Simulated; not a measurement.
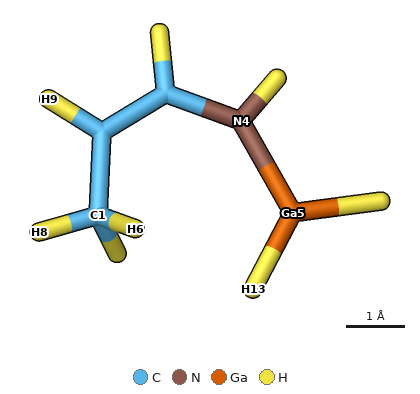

**Figure 1.** The input geometry (stick view, seen at a tilt; atoms are numbered from 1 in the order of the input). Sticks mark near contacts. Bond lengths as drawn: C–C 1.34 to 1.49 Å, C–H 1.08 to 1.10 Å, C–N 1.38 Å, Ga–H 1.55 to 1.56 Å, Ga–N 1.84 Å and H–N 1.01 Å.

# Molecular dynamics, with input and output: C3H8GaN

The run: molecular dynamics of C3H8GaN, SMILES CC=C[NH][GaH2]. Method and program: RKS r2SCAN-d3bjatm/6-31G*.

The geometry comes from this level: PBE0-D4/def2-TZVP. Figures and captions count atoms from 1; the log counts them from 0 in places.

Input file
```yaml
crystal:
  periodic: [false, false, false]
  atoms:
    - {symbol: C, position_ang: [-1.407364, 0.037797, -0.878182]}
    - {symbol: C, position_ang: [-0.875757, -1.149786, -0.152251]}
    - {symbol: C, position_ang: [0.257349, -1.195326, 0.555657]}
    - {symbol: N, position_ang: [1.175275, -0.183181, 0.776452]}
    - {symbol: Ga, position_ang: [1.391326, 1.591260, 0.329432]}
    - {symbol: H, position_ang: [-0.704863, 0.409298, -1.634001]}
    - {symbol: H, position_ang: [-1.604419, 0.881237, -0.205524]}
    - {symbol: H, position_ang: [-2.341791, -0.199345, -1.388010]}
    - {symbol: H, position_ang: [-1.448332, -2.068741, -0.192854]}
    - {symbol: H, position_ang: [0.518139, -2.137781, 1.030814]}
    - {symbol: H, position_ang: [1.942276, -0.510327, 1.344214]}
    - {symbol: H, position_ang: [2.721486, 2.137193, 0.946302]}
    - {symbol: H, position_ang: [0.376686, 2.387711, -0.532050]}
basis:
  gaussian: {orbitals: "6-31G*"}
hamiltonian: {xc: {name: r2SCAN}, dispersion: d3bjatm}
md: {timestep: 1 fs, n_steps: 30, ensemble: nvt_langevin, temperature: 500, initial_velocities: maxwell_boltzmann, friction: 0.01, seed: 912}
```

Launched with:
```bash
dft run in.yaml --threads 4 --pin off --events-out ev --progress --plain --max-ram 10444MiB
```

What the program printed
```
Functional definition: r2SCAN
  name "r2SCAN"
  cite "Furness, Kaplan, Ning, Perdew & Sun, J. Phys. Chem. Lett. 11, 8208 (2020) doi:10.1021/acs.jpclett.0c02405"
  cite "Furness, Kaplan, Ning, Perdew & Sun, J. Phys. Chem. Lett. 11, 9248 (2020) doi:10.1021/acs.jpclett.0c03077"
  parent r2scan
  parameter k0 = 0.174
  parameter k1 = 0.065
  parameter a1 = 4.9479
  exchange = r2scan_x(k0 = k0, k1 = k1, a1 = a1)
  correlation = r2scan_c
1425 factors; their error is unknown
mean field evaluation 1: about -57087.6389 eV, gradient 6.9e1 eV
mean field evaluation 2: about -57050.8406 eV, gradient 1.3e2 eV
mean field evaluation 4: about -57097.6966 eV, gradient 1.1e1 eV
mean field evaluation 8: about -57098.0284 eV, gradient 2.2e-1 eV
mean field evaluation 16: about -57097.9521 eV, gradient 7.1e-4 eV
mean field -57097.95211823 eV, -2098.3110379629 hartree, gradient 1.4e-5 eV, S^2 0.000000; 0 other end points of the search recorded, 0 dependent functions left out
the calculation of the forces begins
reference -57097.95213302 eV, -2098.3110385064 hartree; 32, 32 occupied and 79, 79 virtual orbitals, 1425 factors
md step     0: t =     0.00 fs  T =   461.5 K  F+E_penalty+E_count = -57098.03108553 eV  E_kin = 0.775560 eV  (33 SCF iters)
these checks for a lower state are left out or cut short: starts, cluster_reference, orbital_swaps, neighbouring_geometries, increment
1425 factors; their error is unknown
mean field -57097.88766941 eV, -2098.3086695124 hartree, gradient 1.3e-5 eV, S^2 0.000000; 0 other end points of the search recorded, 0 dependent functions left out
the calculation of the forces begins
reference -57097.88768419 eV, -2098.3086700556 hartree; 32, 32 occupied and 79, 79 virtual orbitals, 1425 factors
md step     1: t =     1.00 fs  T =   419.6 K  F+E_penalty+E_count = -57097.96670244 eV  E_kin = 0.705077 eV  (32 SCF iters)
[... from here on the SCF iterations and repeated set-up lines of each step are left out, up to the last step ...]
md step     2: t =     2.00 fs  T =   342.6 K  F+E_penalty+E_count = -57097.81734606 eV  E_kin = 0.575684 eV  (32 SCF iters)
md step     3: t =     3.00 fs  T =   268.9 K  F+E_penalty+E_count = -57097.66677460 eV  E_kin = 0.451824 eV  (33 SCF iters)
md step     4: t =     4.00 fs  T =   181.4 K  F+E_penalty+E_count = -57097.56602322 eV  E_kin = 0.304819 eV  (33 SCF iters)
md step     5: t =     5.00 fs  T =   184.9 K  F+E_penalty+E_count = -57097.52766275 eV  E_kin = 0.310717 eV  (33 SCF iters)
md step     6: t =     6.00 fs  T =   216.8 K  F+E_penalty+E_count = -57097.53407203 eV  E_kin = 0.364282 eV  (33 SCF iters)
md step     7: t =     7.00 fs  T =   240.5 K  F+E_penalty+E_count = -57097.57225217 eV  E_kin = 0.404067 eV  (32 SCF iters)
md step     8: t =     8.00 fs  T =   280.3 K  F+E_penalty+E_count = -57097.62987865 eV  E_kin = 0.471056 eV  (33 SCF iters)
md step     9: t =     9.00 fs  T =   317.4 K  F+E_penalty+E_count = -57097.69982859 eV  E_kin = 0.533376 eV  (33 SCF iters)
md step    10: t =    10.00 fs  T =   360.2 K  F+E_penalty+E_count = -57097.75431296 eV  E_kin = 0.605307 eV  (33 SCF iters)
md step    11: t =    11.00 fs  T =   328.5 K  F+E_penalty+E_count = -57097.75331966 eV  E_kin = 0.551966 eV  (32 SCF iters)
md step    12: t =    12.00 fs  T =   293.9 K  F+E_penalty+E_count = -57097.70203605 eV  E_kin = 0.493906 eV  (34 SCF iters)
md step    13: t =    13.00 fs  T =   256.5 K  F+E_penalty+E_count = -57097.64829450 eV  E_kin = 0.431006 eV  (33 SCF iters)
md step    14: t =    14.00 fs  T =   262.7 K  F+E_penalty+E_count = -57097.63187778 eV  E_kin = 0.441451 eV  (33 SCF iters)
md step    15: t =    15.00 fs  T =   249.9 K  F+E_penalty+E_count = -57097.63291307 eV  E_kin = 0.419844 eV  (33 SCF iters)
md step    16: t =    16.00 fs  T =   267.4 K  F+E_penalty+E_count = -57097.62293246 eV  E_kin = 0.449386 eV  (33 SCF iters)
md step    17: t =    17.00 fs  T =   267.6 K  F+E_penalty+E_count = -57097.59850835 eV  E_kin = 0.449626 eV  (33 SCF iters)
md step    18: t =    18.00 fs  T =   256.4 K  F+E_penalty+E_count = -57097.58054339 eV  E_kin = 0.430908 eV  (32 SCF iters)
md step    19: t =    19.00 fs  T =   265.2 K  F+E_penalty+E_count = -57097.58981808 eV  E_kin = 0.445667 eV  (33 SCF iters)
md step    20: t =    20.00 fs  T =   300.9 K  F+E_penalty+E_count = -57097.61569178 eV  E_kin = 0.505602 eV  (53 SCF iters)
md step    21: t =    21.00 fs  T =   302.1 K  F+E_penalty+E_count = -57097.63074355 eV  E_kin = 0.507565 eV  (33 SCF iters)
md step    22: t =    22.00 fs  T =   303.8 K  F+E_penalty+E_count = -57097.62646576 eV  E_kin = 0.510542 eV  (32 SCF iters)
md step    23: t =    23.00 fs  T =   322.8 K  F+E_penalty+E_count = -57097.62602942 eV  E_kin = 0.542445 eV  (32 SCF iters)
md step    24: t =    24.00 fs  T =   320.8 K  F+E_penalty+E_count = -57097.64192397 eV  E_kin = 0.539050 eV  (32 SCF iters)
md step    25: t =    25.00 fs  T =   334.1 K  F+E_penalty+E_count = -57097.64285646 eV  E_kin = 0.561450 eV  (33 SCF iters)
md step    26: t =    26.00 fs  T =   326.3 K  F+E_penalty+E_count = -57097.58920702 eV  E_kin = 0.548359 eV  (33 SCF iters)
md step    27: t =    27.00 fs  T =   271.0 K  F+E_penalty+E_count = -57097.48876750 eV  E_kin = 0.455464 eV  (33 SCF iters)
md step    28: t =    28.00 fs  T =   233.9 K  F+E_penalty+E_count = -57097.39198401 eV  E_kin = 0.393015 eV  (34 SCF iters)
md step    29: t =    29.00 fs  T =   223.0 K  F+E_penalty+E_count = -57097.37500646 eV  E_kin = 0.374676 eV  (32 SCF iters)
these checks for a lower state are left out or cut short: starts, cluster_reference, orbital_swaps, neighbouring_geometries, increment
1425 factors; their error is unknown
mean field evaluation 256: about -57097.3897 eV, gradient 4.2e-1 eV
mean field -57097.39001704 eV, -2098.2903811253 hartree, gradient 1.3e-5 eV, S^2 0.000000; 0 other end points of the search recorded, 0 dependent functions left out
the calculation of the forces begins
reference -57097.39003190 eV, -2098.2903816713 hartree; 32, 32 occupied and 79, 79 virtual orbitals, 1425 factors
1425 factors; their error is unknown
mean field evaluation 288: about -57097.3900 eV, gradient 4.7e-5 eV
mean field -57097.39001704 eV, -2098.2903811253 hartree, gradient 1.3e-5 eV, S^2 0.000000; 1 other end points of the search recorded, 0 dependent functions left out
the calculation of the forces begins
reference -57097.39003190 eV, -2098.2903816713 hartree; 32, 32 occupied and 79, 79 virtual orbitals, 1425 factors
md step    30: t =    30.00 fs  T =   286.8 K  F+E_penalty+E_count = -57097.46980513 eV  E_kin = 0.481874 eV  (53 SCF iters)
```

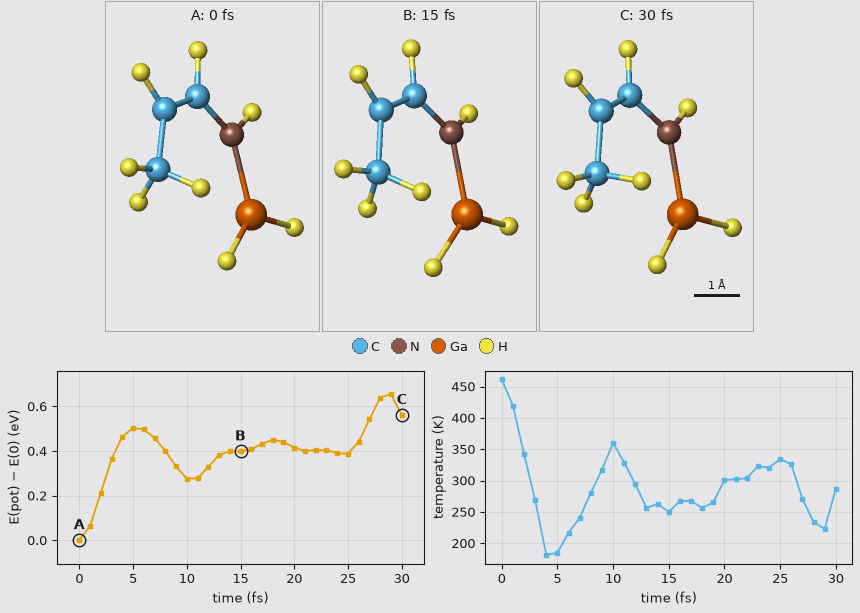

**Figure 2.** Frames of the molecular dynamics (ball-and-stick, seen at a tilt) above the curves, on which the letters mark them. The trajectory kept here has 31 frames over 30 fs. The temperature starts at 462 K, ranges from 181 to 462 K and averages 283 K over the second half. The potential energy ends 0.561 eV above its first value. After an unweighted best fit of the last frame on the first, the root-mean-square displacement is 0.16 Å, and H13 has moved furthest (0.26 Å).

```
Total energy: -57097.46981999 eV, -2098.2933138296 hartree
Atom 0 at    -1.201781     0.085093    -0.873795 Å, force     0.121978    -1.407511    -2.083939 eV/Å
Atom 1 at    -0.773286    -1.140270    -0.146110 Å, force    -0.447072     0.420150     0.853688 eV/Å
Atom 2 at     0.255247    -1.187408     0.716116 Å, force     0.655790     0.344752    -0.651475 eV/Å
Atom 3 at     1.223540    -0.181293     0.851392 Å, force    -0.047985    -0.597647     0.809031 eV/Å
Atom 4 at     1.291686     1.604348     0.340572 Å, force     0.953780     1.039647    -0.033388 eV/Å
Atom 5 at    -0.468895     0.157446    -1.734995 Å, force    -0.309624     1.087815     0.883009 eV/Å
Atom 6 at    -1.281012     0.917665    -0.198460 Å, force     0.311600     0.850750    -0.027271 eV/Å
Atom 7 at    -2.166782     0.005177    -1.430387 Å, force     0.309575    -0.327088     0.701319 eV/Å
Atom 8 at    -1.413041    -1.976732    -0.149382 Å, force    -0.803252    -1.165229    -0.085969 eV/Å
Atom 9 at     0.467250    -2.094157     1.284133 Å, force    -0.062553    -0.003939    -0.059448 eV/Å
Atom 10 at     1.948693    -0.510220     1.513888 Å, force    -0.382311     0.753173    -0.581161 eV/Å
Atom 11 at     2.731863     2.237169     0.998119 Å, force    -1.206157    -0.445773    -0.547178 eV/Å
Atom 12 at     0.258112     2.420252    -0.658861 Å, force     0.906231    -0.549101     0.822781 eV/Å
Dipole moment:    -0.062591    -0.185820     0.107464 e Å
```

Trajectory as extended XYZ (Å, eV, eV/Å), 8 of the 31 frames kept, from step=0 to step=30
```
13
Properties=species:S:1:pos:R:3:forces:R:3 step=0 time_fs=0.0 energy=-57098.03109 temperature=461.5
C    -1.4074    0.0378   -0.8782   -0.0279   0.0035  -0.0186
C    -0.8758   -1.1498   -0.1523   -0.3706  -0.0123  -0.2223
C     0.2573   -1.1953    0.5557    0.1884  -0.2207   0.1890
N     1.1753   -0.1832    0.7765   -0.0011   0.1733  -0.0578
Ga    1.3913    1.5913    0.3294    0.0197   0.2094  -0.0565
H    -0.7049    0.4093   -1.6340    0.1193   0.0692  -0.1039
H    -1.6044    0.8812   -0.2055   -0.0123   0.1364   0.1026
H    -2.3418   -0.1993   -1.3880   -0.1376  -0.0284  -0.0775
H    -1.4483   -2.0687   -0.1929   -0.0938  -0.1320  -0.0122
H     0.5181   -2.1378    1.0308    0.0773  -0.1128   0.0859
H     1.9423   -0.5103    1.3442    0.2320  -0.0331   0.1497
H     2.7215    2.1372    0.9463   -0.0114  -0.0281   0.0023
H     0.3767    2.3877   -0.5321    0.0178  -0.0244   0.0192
13
Properties=species:S:1:pos:R:3:forces:R:3 step=4 time_fs=4.0 energy=-57097.56602 temperature=181.4
C    -1.3668    0.0548   -0.8889   -0.8005  -0.2384  -0.1567
C    -0.8617   -1.1295   -0.1310   -1.4643  -1.8902  -1.1073
C     0.2584   -1.2021    0.5638    1.3541   0.2764   0.8699
N     1.1849   -0.1981    0.7944    0.1446   0.4225   0.0222
Ga    1.3805    1.5918    0.3216    0.2638  -1.3339   0.7002
H    -0.7656    0.3316   -1.7885    0.4493   0.5702   1.1118
H    -1.6404    0.8193   -0.1312    0.7595   0.5062  -0.7828
H    -2.3124   -0.1049   -1.4085   -0.4961  -0.7019   0.2820
H    -1.3619   -2.1367   -0.1634   -0.0077   1.1903  -0.2671
H     0.5519   -2.1288    1.0545   -0.2497  -0.2070  -0.0555
H     1.9020   -0.5353    1.4283    0.1715   0.2524  -0.1026
H     2.6291    2.1042    0.9641    1.0146   0.3705   0.4522
H     0.4065    2.3786   -0.4193   -1.1390   0.7829  -0.9662
13
Properties=species:S:1:pos:R:3:forces:R:3 step=9 time_fs=9.0 energy=-57097.69983 temperature=317.4
C    -1.3343    0.0817   -0.9094   -2.0926  -1.6000  -0.1352
C    -0.8751   -1.1350   -0.1176    0.9620   1.0653  -0.8346
C     0.2638   -1.1992    0.5891    0.4481   0.3203   0.3240
N     1.2081   -0.1980    0.8141   -0.7020   0.2430  -0.3886
Ga    1.3618    1.5922    0.3182   -0.0361   0.3896   0.4336
H    -0.7437    0.3700   -1.7947    0.5007   0.2903   0.6377
H    -1.5466    0.8505   -0.1694    0.3975   0.8410  -0.3147
H    -2.3524   -0.1168   -1.3827    0.9380  -0.0512   0.6308
H    -1.3378   -2.0794   -0.1893   -1.0818  -0.9209  -0.3181
H     0.5230   -2.1389    1.0763   -0.0596  -0.0936   0.0258
H     1.9002   -0.5004    1.4808    0.3981   0.0765   0.0612
H     2.6792    2.1259    1.0439   -0.2430  -0.0486  -0.2958
H     0.2556    2.4993   -0.4051    0.5707  -0.5117   0.1738
13
Properties=species:S:1:pos:R:3:forces:R:3 step=13 time_fs=13.0 energy=-57097.64829 temperature=256.5
C    -1.3237    0.0824   -0.9152    0.4769   0.2426   2.2868
C    -0.8730   -1.1360   -0.1168    0.5651   0.1989  -0.6060
C     0.2686   -1.1914    0.6205   -0.6385  -0.7689  -0.1569
N     1.2206   -0.2005    0.8226   -0.2690   0.1878   0.1267
Ga    1.3465    1.5934    0.3199   -0.0927   0.9713   0.3979
H    -0.6703    0.4358   -1.7030    0.4557  -0.2743  -0.6346
H    -1.4158    1.0028   -0.2630   -0.1241  -0.8814  -0.3045
H    -2.2882   -0.1575   -1.2742   -1.2442   0.0783  -0.8904
H    -1.4347   -2.0919   -0.2701    0.4362   0.9291   0.3291
H     0.4511   -2.1640    1.1046    0.3198   0.4023   0.0067
H     1.9427   -0.4528    1.5071   -0.3105   0.0383  -0.4567
H     2.6920    2.1589    1.0699   -0.6390  -0.2344  -0.5242
H     0.1858    2.5599   -0.3951    1.0643  -0.8895   0.4263
13
Properties=species:S:1:pos:R:3:forces:R:3 step=17 time_fs=17.0 energy=-57097.59851 temperature=267.6
C    -1.3049    0.0808   -0.8951    0.5074  -0.4326  -1.3806
C    -0.8573   -1.1350   -0.1302    1.1978   1.5029   0.2618
C     0.2663   -1.1864    0.6499   -0.8271  -0.6602  -0.5150
N     1.2250   -0.1996    0.8339   -1.2337   0.7398  -0.7682
Ga    1.3322    1.5967    0.3219   -0.3540   0.1370   0.3170
H    -0.5485    0.4484   -1.7003   -1.1021  -1.1691   0.3251
H    -1.3116    1.0262   -0.3818   -0.6241   0.3200   1.2010
H    -2.3279   -0.1743   -1.2807    0.9341   0.7693  -0.2564
H    -1.4711   -2.0014   -0.3018    0.0146  -0.5177   0.3862
H     0.4302   -2.1397    1.1565    0.3771   0.0895   0.0941
H     1.9479   -0.3946    1.4955    0.4377  -0.5129   0.3908
H     2.6000    2.1492    1.0247    0.2978   0.1072  -0.0392
H     0.2189    2.5093   -0.3314    0.3747  -0.3730  -0.0167
13
Properties=species:S:1:pos:R:3:forces:R:3 step=21 time_fs=21.0 energy=-57097.63074 temperature=302.1
C    -1.2710    0.0785   -0.8782   -0.4218   0.8527  -0.6006
C    -0.8266   -1.1236   -0.1487    0.0328   0.1021   1.0225
C     0.2520   -1.1868    0.6734    0.2737  -0.3650  -0.3206
N     1.2227   -0.2005    0.8420   -0.2728   0.6934   0.1088
Ga    1.3189    1.6030    0.3258   -0.1186  -1.5081   0.5539
H    -0.5500    0.3004   -1.6722    0.0500   0.0520  -0.6454
H    -1.2933    1.0682   -0.3554   -0.2727  -0.9011   0.2863
H    -2.2727   -0.1113   -1.3268    0.6040   0.3147   0.0721
H    -1.4969   -1.9675   -0.2835    0.3000  -0.3440   0.4205
H     0.4871   -2.1079    1.2121   -0.1522  -0.0701  -0.1323
H     1.9668   -0.4150    1.5227   -0.5882  -0.1345  -0.5400
H     2.5302    2.1227    0.9712    1.5360   0.6216   0.6381
H     0.2921    2.4243   -0.3178   -0.9701   0.6864  -0.8633
13
Properties=species:S:1:pos:R:3:forces:R:3 step=26 time_fs=26.0 energy=-57097.58921 temperature=326.3
C    -1.2330    0.0770   -0.8603    0.8205   0.2919  -2.3673
C    -0.7997   -1.1230   -0.1563   -1.0045  -1.4349   1.6332
C     0.2456   -1.1907    0.7016    0.6237   0.1635  -0.5664
N     1.2272   -0.1935    0.8527   -1.4197   0.3430  -0.5014
Ga    1.3017    1.6061    0.3316    0.7285   0.2188   0.4853
H    -0.5005    0.1157   -1.7514   -0.5502   1.1639   1.0616
H    -1.3097    0.9942   -0.2598    0.4709  -0.0590  -0.2486
H    -2.1773   -0.0092   -1.4011   -0.3821  -0.4163   0.3010
H    -1.4968   -1.9751   -0.2332    0.5755   0.0908   0.2755
H     0.4956   -2.0947    1.2701   -0.3279   0.0125  -0.2908
H     1.9292   -0.4836    1.5033    0.5969   0.0697   0.3540
H     2.6612    2.1946    1.0013   -0.5477  -0.1861  -0.3475
H     0.2565    2.4447   -0.5036    0.4160  -0.2577   0.2115
13
Properties=species:S:1:pos:R:3:forces:R:3 step=30 time_fs=30.0 energy=-57097.46981 temperature=286.8
C    -1.2018    0.0851   -0.8738    0.1220  -1.4075  -2.0839
C    -0.7733   -1.1403   -0.1461   -0.4471   0.4202   0.8537
C     0.2552   -1.1874    0.7161    0.6558   0.3448  -0.6515
N     1.2235   -0.1813    0.8514   -0.0480  -0.5976   0.8090
Ga    1.2917    1.6043    0.3406    0.9538   1.0396  -0.0334
H    -0.4689    0.1574   -1.7350   -0.3096   1.0878   0.8830
H    -1.2810    0.9177   -0.1985    0.3116   0.8508  -0.0273
H    -2.1668    0.0052   -1.4304    0.3096  -0.3271   0.7013
H    -1.4130   -1.9767   -0.1494   -0.8033  -1.1652  -0.0860
H     0.4672   -2.0942    1.2841   -0.0626  -0.0039  -0.0594
H     1.9487   -0.5102    1.5139   -0.3823   0.7532  -0.5812
H     2.7319    2.2372    0.9981   -1.2062  -0.4458  -0.5472
H     0.2581    2.4203   -0.6589    0.9062  -0.5491   0.8228
```

Key numbers

| quantity | value |
| --- | --- |
| outcome | finished |
| mean temperature over the second half | 283 K |
| trajectory | 30 steps, 30 fs |
| ensemble | nvt_langevin |
| temperature in the input | 500 K |
| time step | 1 fs |
| potential energy (last step) | −57097.4698 eV |
| mean-field energy (last step) | −57097.3900 eV |
| dispersion energy (last step) | −0.0798 eV |
| SCF solution under orbital rotations (last step) | stable |
| largest force (length of the vector) (last step) | 2.518 eV/Å |
| dipole moment (last step) | 1.07 D |
| hardware | 4 threads of Intel Xeon, 15 GiB of memory available, shared host |
| wall time | 37 s (CPU time 2.3 min) |
| peak memory | 0.59 GiB |

Notes

So short a trajectory is not equilibrated. The logged temperature at the start can lie below the typed one, since it is counted over all degrees of freedom. The temperature stays far from the 500 K of the thermostat over the second half: the run isn't equilibrated.
